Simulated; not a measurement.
# Relaxation around H on the Cl site in KCl

H on the Cl site in KCl, a crystal with space group Fm3̄m: charge state +1, in a supercell of 54 atoms whose total spin moment was set to 1 μB. The atoms were relaxed with PBEsol.

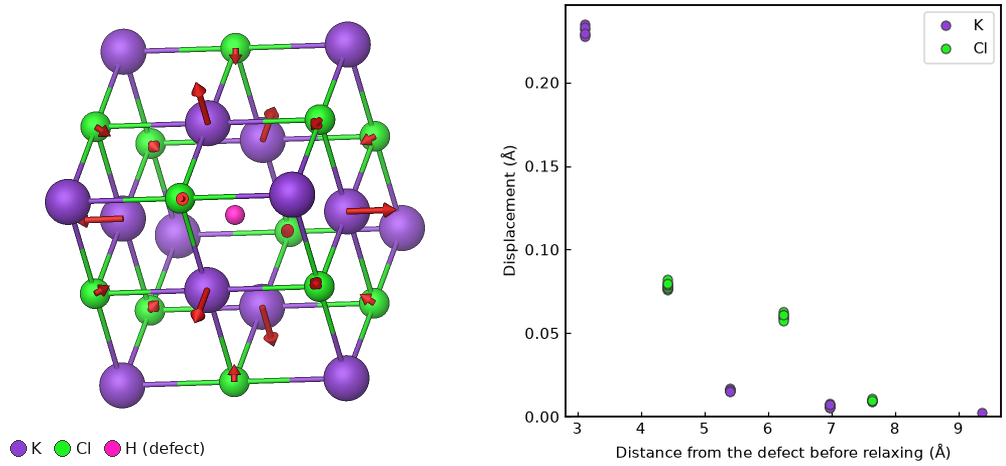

Left: the surroundings of the defect before relaxing, with arrows 6 times as long as the displacements. Right: how far each other atom moves.

The nearest neighbours of the H atom are six K. Their distance from it grows from 3.12 to 3.35 Å on average. They don't all do so alike: afterwards they lie between 3.32 and 3.39 Å away. The largest displacement of another atom is 0.23 Å; beyond 6.6 Å, half the shortest distance between a defect and its periodic image, no atom moves by more than 0.02 Å.

Measured cost: 3.4 min on 4 threads of Arm Neoverse V1, shared host (relaxation of atoms, PBEsol, spin-polarised, K27HCl26, 54 atoms, charge +1, k-mesh 1×1×1, cutoff 420 eV).
